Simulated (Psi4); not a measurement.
**TPSSh/cc-pVTZ run of OF2 (oxygen difluoride)**

Aim: the vertical ionisation energy of OF2 (oxygen difluoride) at TPSSh/cc-pVTZ, from 2 runs. 

The results are computed with Psi4 1.11.

**The experiment to reproduce.**

NIST CCCBDB quotes, for the gas: dipole moment 0.3 D.

The runs below are set against these values where they give the same quantity.

**1. The system as given**

OF2: 3 atoms, total charge 0, spin state singlet. SMILES: `FOF`. The coordinates come from a PBE0-D4/def2-TZVP relaxation.

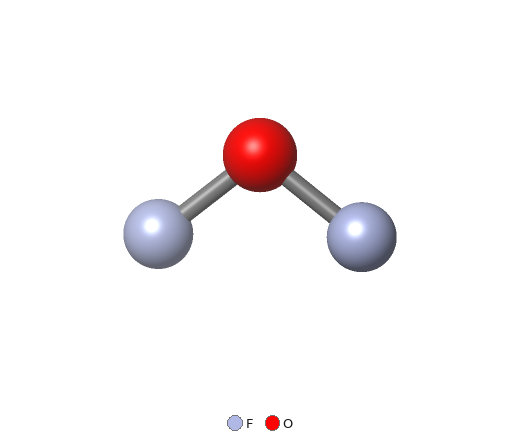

The structure, seen from a chosen angle (fluorine light blue, oxygen red).

**2. A single-point energy at TPSSh/cc-pVTZ**

Input file job.json:

```json
{
  "schema_name": "qcschema_input",
  "schema_version": 1,
  "molecule": {
    "schema_name": "qcschema_molecule",
    "schema_version": 2,
    "symbols": ["F", "O", "F"],
    "geometry": [1.80145702, -0.64243129, 0.92269657, 0.00098266, 1.06563546, 0.11723861, -1.80243967, -0.42322306, -1.03993518],
    "molecular_charge": 0,
    "molecular_multiplicity": 1,
    "fix_symmetry": "c1"
  },
  "driver": "energy",
  "model": {
    "method": "tpssh",
    "basis": "cc-pVTZ"
  },
  "keywords": {
    "reference": "rks",
    "puream": true,
    "e_convergence": 1e-09,
    "d_convergence": 1e-08,
    "scf_type": "pk",
    "dft_radial_points": 99,
    "dft_spherical_points": 590,
    "scf_properties": ["LOWDIN_CHARGES", "MAYER_INDICES", "DIPOLE"]
  }
}
```

On the command line:

```bash
$ psi4 --qcschema job.json -n 1 --memory 2200MB
```

stdout, shortened:

```text
[...]
  Running in c1 symmetry.
[...]
  Nuclear repulsion =   74.899326465637344
[...]
  Multiplicity = 1
[...]
  Nalpha       = 13
  Nbeta        = 13
[...]
    Number of basis functions: 90
[...]
   @RKS iter   1:  -274.73986523918416   -3.13370e-01   3.66599e-03 DIIS/ADIIS
[...]
   @RKS iter  10:  -274.76612680339929   -2.19416e-11   7.06547e-09 DIIS
[...]
    Orbital Energies [Eh]
    ---------------------
    Doubly Occupied:
       1A    -24.678684     2A    -24.678680     3A    -19.269723
       4A     -1.327095     5A     -1.211166     6A     -0.919115
       7A     -0.604163     8A     -0.555220     9A     -0.528491
      10A     -0.434415    11A     -0.424177    12A     -0.417248
      13A     -0.307972
[...]
  @RKS Final Energy:  -274.76612680339929
   => Energetics <=
    Nuclear Repulsion Energy =             74.8993264656373441
    One-Electron Energy =                -530.4981843064683744
    Two-Electron Energy =                 207.3480811449788916
    DFT Exchange-Correlation Energy =     -26.5153501075471603
    Empirical Dispersion Energy =           0.0000000000000000
    VV10 Nonlocal Energy =                  0.0000000000000000
    Total Energy =                       -274.7661268033992883
[...]
 Multipole Moments:
 ------------------------------------------------------------------------------------
     Multipole            Electronic (a.u.)      Nuclear  (a.u.)        Total (a.u.)
 ------------------------------------------------------------------------------------
 L = 1.  Multiply by 2.5417464519 to convert [e a0] to [Debye]
 Dipole X            :         -0.0202006            0.0256463            0.0054457
 Dipole Y            :         -0.3766375            0.4778271            0.1011896
 Dipole Z            :         -0.0000000            0.0000000           -0.0000000
 Magnitude           :                                                    0.1013361
[...]
```

The result, in JSON:

```text
{
 "driver": "energy",
 "model": {
  "method": "tpssh",
  "basis": "cc-pVTZ"
 },
 "success": true,
 "return_result": -274.7661268033993,
 "properties": {
  "calcinfo_nbasis": 90,
  "calcinfo_nmo": 90,
  "calcinfo_nalpha": 13,
  "calcinfo_nbeta": 13,
  "calcinfo_natom": 3,
  "nuclear_repulsion_energy": 74.89932646563734,
  "return_energy": -274.7661268033993,
  "scf_one_electron_energy": -530.4981843064684,
  "scf_two_electron_energy": 207.3480811449789,
  "scf_xc_energy": -26.51535010754716,
  "scf_dipole_moment": [0.005445728752105222, 0.10118962965447231, -3.0578324104544176e-15],
  "scf_total_energy": -274.7661268033993,
  "scf_iterations": 10
 }
}
```

It took 32 s on 1 thread of Intel Xeon at 2.50GHz (Skylake/Cascade Lake), shared host; peak memory 1.3 GiB.

**3. The doublet cation: energy and forces at UTPSSh/cc-pVTZ**

Input file job.py:

```python
import psi4

psi4.set_memory(2200000000)
psi4.set_num_threads(1)
psi4.core.set_output_file('output.dat', False)

geom = psi4.geometry("""
1 2
F      1.80145702    -0.64243129     0.92269657
O      0.00098266     1.06563546     0.11723861
F     -1.80243967    -0.42322306    -1.03993518
units au
symmetry c1
no_reorient
no_com
""")

psi4.set_options({
    'reference': 'uks',
    'puream': True,
    'e_convergence': 1e-09,
    'd_convergence': 1e-08,
    'scf_type': 'pk',
    'dft_radial_points': 99,
    'dft_spherical_points': 590,
    'maxiter': 100,
})

result = psi4.gradient('tpssh/cc-pVTZ')
print('gradient / Eh bohr^-1')
print(result.np.round(6))
```

On the command line:

```bash
$ python job.py
```

output.dat, shortened:

```text
[...]
  Running in c1 symmetry.
[...]
  Nuclear repulsion =   74.899326465637358
[...]
  Multiplicity = 2
[...]
  Nalpha       = 13
  Nbeta        = 12
[...]
    Number of basis functions: 90
[...]
   @UKS iter   1:  -274.19710277455431    2.29392e-01   5.92763e-03 ADIIS/DIIS
[...]
   @UKS iter  13:  -274.29724009266380   -8.81073e-12   6.30274e-09 DIIS
[...]
   @S^2 Observed:                7.529555428E-01
[...]
  @UKS Final Energy:  -274.29724009266380
   => Energetics <=
    Nuclear Repulsion Energy =             74.8993264656373583
    One-Electron Energy =                -520.0047858895788977
    Two-Electron Energy =                 196.8616248421927253
    DFT Exchange-Correlation Energy =     -26.0534055109149989
    Empirical Dispersion Energy =           0.0000000000000000
    VV10 Nonlocal Energy =                  0.0000000000000000
    Total Energy =                       -274.2972400926637988
[...]
 Multipole Moments:
 ------------------------------------------------------------------------------------
     Multipole            Electronic (a.u.)      Nuclear  (a.u.)        Total (a.u.)
 ------------------------------------------------------------------------------------
 L = 1.  Multiply by 2.5417464519 to convert [e a0] to [Debye]
 Dipole X            :          0.0011933           -0.0009826            0.0002107
 Dipole Y            :          1.2819615           -1.0658055            0.2161560
 Dipole Z            :          0.1410264           -0.1172386            0.0237878
 Magnitude           :                                                    0.2174611
[...]
  -Total Gradient:
     Atom            X                  Y                   Z
    ------   -----------------  -----------------  -----------------
       1        0.023092665036    -0.032047845906     0.009220246031
       2        0.000058804156     0.061249156010     0.006739724169
       3       -0.023151506944    -0.029237086259    -0.015963908807
[...]
```

The script printed:

```text
gradient / Eh bohr^-1
[[ 2.3093e-02 -3.2048e-02  9.2200e-03]
 [ 5.9000e-05  6.1249e-02  6.7400e-03]
 [-2.3152e-02 -2.9237e-02 -1.5964e-02]]
```

Run time: 80 s. Hardware: 1 thread of Intel Xeon at 2.50GHz (Skylake/Cascade Lake), shared host; peak memory 1.3 GiB.

**4. What came out**

At TPSSh/cc-pVTZ:

| quantity | value |
| --- | --- |
| singlet OF2: total energy | -274.76613 Eh |
| singlet OF2: dipole moment | 0.26 D |
| singlet OF2: HOMO energy | -8.38 eV |
| singlet OF2: LUMO energy | -2.58 eV |
| singlet OF2: HOMO–LUMO gap | 5.80 eV |
| doublet cation: total energy | -274.29724 Eh |
| doublet cation: HOMO energy (highest over α and β) | -20.60 eV |
| doublet cation: LUMO energy (lowest over α and β) | -17.12 eV |
| doublet cation: ⟨S²⟩ | 0.753 |
| doublet cation: largest force on an atom | 3.169 eV/Å |
| vertical ionisation energy (to the doublet cation) | 12.759 eV |

**Reading.** The vertical ionisation energy comes to 12.76 eV (294 kcal/mol). The negative HOMO energy of the first species, 8.38 eV, lies 4.38 eV below that difference. At TPSSh/cc-pVTZ: Experiment gives 0.30 D for the dipole moment (NIST CCCBDB), so the computed value is 0.04 D (14 %) too low.
